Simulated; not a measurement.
# V_Mg-Te_S (−2) in a 56-atom cell of MgSc2S4 (Fd-3m), part 2 of 2

One charge state (−2) of a complex in MgSc2S4 (Fd-3m), run in a cell of 56 host atoms with 1 site emptied and Te put on another atom's site.

Plane-wave PAW DFT, PBEsol; relaxation and single points of a defect supercell at fixed charge in a uniform background.

So far: The starting structure; Geometry, PBEsol.

### Step 3. Single point on the relaxed structure

Level of this step: plane-wave PAW DFT, PBEsol; single point of a charged defect supercell on the structure relaxed with PBEsol.

The relaxed structure is kept and the sampling changed to a 2×2×2 shifted mesh. This run also reports how far each state near the gap is spread.

The sampling is now a 2×2×2 shifted mesh.

Contents of qm2.point/input.yaml:

```yaml
crystal:
  checkpoint: "../qm2.relax.run"
  host: checkpoint
total_charge: -2
basis:
  ecutwfc: 420
  xc_grid: 2
hamiltonian:
  xc: pbesol
kpoints:
  mp_grid: { grid: [2, 2, 2], shift: [0.5, 0.5, 0.5] }
scf:
  occupations: { method: fermi_dirac, width: 0.01 }
  max_iter: 80
output:
  forces: true
  eigenvalues: true
  charged_corrections:
    epsilon: 6.61
    static_epsilon: 15.67
    defect_position: [0.316541, 0.683459, 0.683459]
  eigenstates: { localisation: true }
  populations: true
checkpoint:
  read: "../qm2.relax.run"
  write: "../qm2.point.run"
  compress: false
  write_wavefunctions: false
  write_every: 100000
```

Started as:

```sh
dft run input.yaml --threads 4 --pin off --max-ram 14131MiB --backend cpu --events-out ev --progress --plain --runs-dir out
```

Numbers of over 12 decimals in the logs are rounded to 6 here.

The program printed:

```text
[...]
crystal.checkpoint: the structure is that of <dir>, a `relax` run, at its step 5: its result, under pbesol at a charge of -2 e; 55 atoms read, 0 with a starting moment; crystal.structure_sha256 for this input is
[...]
Crystal: 55 atoms, lattice volume = 1184.527 Å³
Basis set: ecut = 420 eV, 23031 PW (Γ), exchange–correlation on 144×144×144 points (8 copies of the dense FFT grid, shifted against one another)
Bands: 280, of which v1, the nominal top of the filled ones, is band 225 counted from 1 (224 counted from 0)
Symmetry: 1 space group operations
[...]
k-points: 4 of 8 (time reversal used)
[...]
Stability of the state it starts from, as read at its close in the unpolarized treatment: not read negative (Ritz values of 1 − χ₀K, real part plus size of imaginary part, from 1.1 to 1.2, by its mixing steps under no symmetry)
[...]
iter 1 solved again at ethr=1.57e-6 eV; its pass at ethr=3.10e-3 eV (dr2=7.09e-3 eV) is discarded
[...]
SCF iter   7: F=-81583.514696 eV  HF=-81583.514696 eV  |F-HF|=7.63e-9  |Δ(HF+E_count)|=   1.10e-7  Δρ=1.20e-6  dr2=3.38e-8  ethr=2.22e-11  ⟨swp⟩=9.0  Hψ=4825  notcnv=0
SCF 1 converged in 7 iterations: F = -81583.514696 eV  dr2 = 3.38e-8
[...]
SCF converged after 7 iterations
Free energy (F): -81583.514696 eV
[...]
Internal energy: -81583.514696 eV  (E = F + TS)
E sigma→0 (E₀):  -81583.514696 eV
Fermi energy:    7.008168 eV
[...]
--- Forces (eV/Å), atoms counted from 1 ---
  atom   1  Mg    -0.00585089     0.01057383     0.00798330
  atom   2  Mg    -0.00673990    -0.00749061    -0.01153369
  [... 8 atoms left out ...]
  atom  11  Sc    -0.04046308     0.00869331     0.00725926
  atom  12  Sc    -0.00235394    -0.01451280    -0.01961828
  [... 4 atoms left out ...]
  atom  17  Sc    -0.00712895    -0.02229516    -0.01279161
  [... 7 atoms left out ...]
  atom  25  Te    -0.03550938    -0.01728939    -0.01255819
  [... 11 atoms left out ...]
  atom  37  S      0.03026217     0.00067636    -0.01755949
  [... 3 atoms left out ...]
  atom  41  S      0.00290748     0.02760859     0.02473770
  [... 2 atoms left out ...]
  atom  44  S      0.00495100    -0.02332349    -0.00531419
  [... 4 atoms left out ...]
  atom  49  S      0.00608361     0.00197371    -0.02541852
  [... 1 atom left out ...]
  atom  51  S      0.01115866     0.00007451    -0.02352869
  [... 1 atom left out ...]
  atom  53  S      0.02633299    -0.01387909     0.00025535
  [... 2 atoms left out ...]
  max |Σ_I F_I| component: 4.63e-5 eV/Å
--- Charged-cell corrections in eV (Makov–Payne, q = -2.000 e, ε = 6.610 of the electrons, 15.670 with the ions) ---
[...]
E_corr1          = +1.168343  (monopole, q²α_M/2εL)
  F Makov-Payne    = n/a  (the rows are of the electrons' constant alone; dft place-levels tells what screens the charge)
[...]
--- Band table (eV) ---
[...]
[... further k-points left out ...]
--- Löwdin populations: 55 sites ---
  site symbol       q [e]
     0     Mg      8.5645
     1     Mg      8.5649
  [... 8 atoms left out ...]
    10     Sc     10.2552
    11     Sc     10.2548
  [... 4 atoms left out ...]
    16     Sc     10.2551
  [... 7 atoms left out ...]
    24     Te     16.3583
  [... 11 atoms left out ...]
    36      S      6.4897
  [... 3 atoms left out ...]
    40      S      6.4903
  [... 2 atoms left out ...]
    43      S      6.7326
  [... 4 atoms left out ...]
    48      S      6.7328
  [... 1 atom left out ...]
    50      S      6.7325
  [... 1 atom left out ...]
    52      S      6.4898
  [... 2 atoms left out ...]
  spilling = 0.005054 (of n_electrons = 450.000000)
```

It took 3.6 min on 4 threads of AMD EPYC 7571, shared host; peak memory 5.7 GiB.

Reading the cycles: dr2 is the Hartree energy of the density residual (eV), the measure of convergence; HF is the Harris–Foulkes estimate of the energy, which meets the free energy F at convergence.

Under PBEsol at a 2×2×2 shifted mesh the largest force component on this structure is 0.04 eV/Å.

States next to the filling edge at the first k-point, on the run's own zero (eigenstates.tsv). The participation number counts the atoms that a state is spread over, of 55; bands count from 0.

| spin | band | energy (eV) | occupation | participation | largest share on | share |
| --- | --- | --- | --- | --- | --- | --- |
| both | 219 | 5.514 | 2.00 | 27.0 | S37 | 0.08 |
| both | 220 | 5.675 | 2.00 | 25.8 | S41 | 0.10 |
| both | 221 | 5.678 | 2.00 | 26.7 | Te25 | 0.07 |
| both | 222 | 5.979 | 2.00 | 4.6 | Te25 | 0.45 |
| both | 223 | 6.195 | 2.00 | 7.3 | Te25 | 0.34 |
| both | 224 | 6.198 | 2.00 | 7.4 | Te25 | 0.34 |
| both | 225 | 7.793 | 0.00 | 28.6 | Sc10 | 0.08 |
| both | 226 | 7.884 | 0.00 | 25.8 | Sc22 | 0.09 |
| both | 227 | 7.888 | 0.00 | 26.7 | Sc14 | 0.08 |
| both | 228 | 8.079 | 0.00 | 29.8 | Sc12 | 0.07 |
| both | 229 | 8.117 | 0.00 | 28.9 | Sc23 | 0.07 |

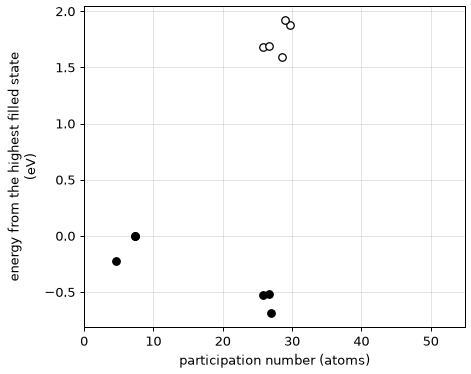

States next to the filling edge at the first k-point: energy against spread. Filled marks are occupied, open marks empty.

Under PBEsol at the first k-point of a 2×2×2 shifted mesh, the highest filled state is spread over 7 of 55 atoms, and the lowest empty one, 1.60 eV above it, is spread over 29 of 55 atoms.

Valence electrons by atom (Löwdin), nearest atoms first, with the excess over far atoms of the same element, which can also hold differences between inequivalent host sites (the log counts sites from 0):

| atom | distance from the centre (Å) | electrons | excess |
| --- | --- | --- | --- |
| Te25 | 0.79 | 16.358 | - |
| S41 | 3.05 | 6.490 | -0.236 |
| S53 | 3.08 | 6.490 | -0.236 |
| S37 | 3.08 | 6.490 | -0.237 |
| Sc12 | 3.38 | 10.255 | 0.044 |
| Sc17 | 3.38 | 10.255 | 0.045 |
| Sc11 | 3.40 | 10.255 | 0.045 |
| S49 | 3.96 | 6.733 | 0.007 |

From the caveats of place-levels on the PBEsol run of this state at a 2×2×2 shifted mesh, each cut to its opening words:

- charge −2: it parts from the run at its places by a charge that spreads by about 2.6 Å along one vector (1.8 Å or more is wide), by its potential at epsilon 6.61, taken [...]

### Step 4. What came out

| Item | Value |
| --- | --- |
| charge | −2 |
| total moment | none, the run has no spin polarisation |
| energy gained in the first finished relaxation of this state as set up | 1.81 eV, from the randomly displaced start |
| largest displacement from the ideal sites | 0.43 Å |
| atoms nearest to the centre | Te 0.79, S 3.05, S 3.08, S 3.08, Sc 3.38, Sc 3.38, Sc 3.40 Å |
| highest filled state at the first k-point | spread over 7 of 55 atoms |
| lowest empty state at the first k-point | 1.60 eV above it, spread over 29 of 55 atoms |

In words: At charge −2 the cell relaxes by 1.81 eV from its start (a figure that depends in part on that start) in its first finished relaxation; after the last one (PBEsol) atoms stand up to 0.43 Å from the ideal sites; at the first k-point the highest filled state is spread over 7 of 55 atoms and the lowest empty one lies 1.60 eV above it. place-levels (PBEsol) holds charge −2 at 0 μB (lowest) and 2 μB (1.41 eV over the lowest), and puts (−1/−2) at 0.63 eV and (−2/−3) at 1.47 eV (with band filling) above the valence top, with a gap of 1.46 eV. The energy fell by 1.811 eV from the randomly displaced start; against the sites as typed, Te25 ends farthest off, by 0.43 Å. Against a neutral run at the same places, place-levels reads the difference in charge as wide (2.63 Å where it is widest against the cell, wide from 1.83 Å); the carrier so read can be that of either run. Limits: PBEsol makes the gap too small and tends to spread out bound carriers; spin–orbit coupling, which can matter with heavy atoms, is left out.

[Logs are printed without paths, hosts, clocks, repeated set-up lines and the standing remarks that a program may print on its own settings, such as how far it seeks lower states.]

[Hosts, paths, dates, database ids (printed as entryN), source tags and the programs' standing remarks are cut or masked in the printed files.]

[A defect's name tells the site on which it was built; relaxed atoms can leave that site.]

[For some hosts the program warned that the k-mesh of the response run may be too coarse for force constants and the static dielectric constant; such warnings are not shown here.]
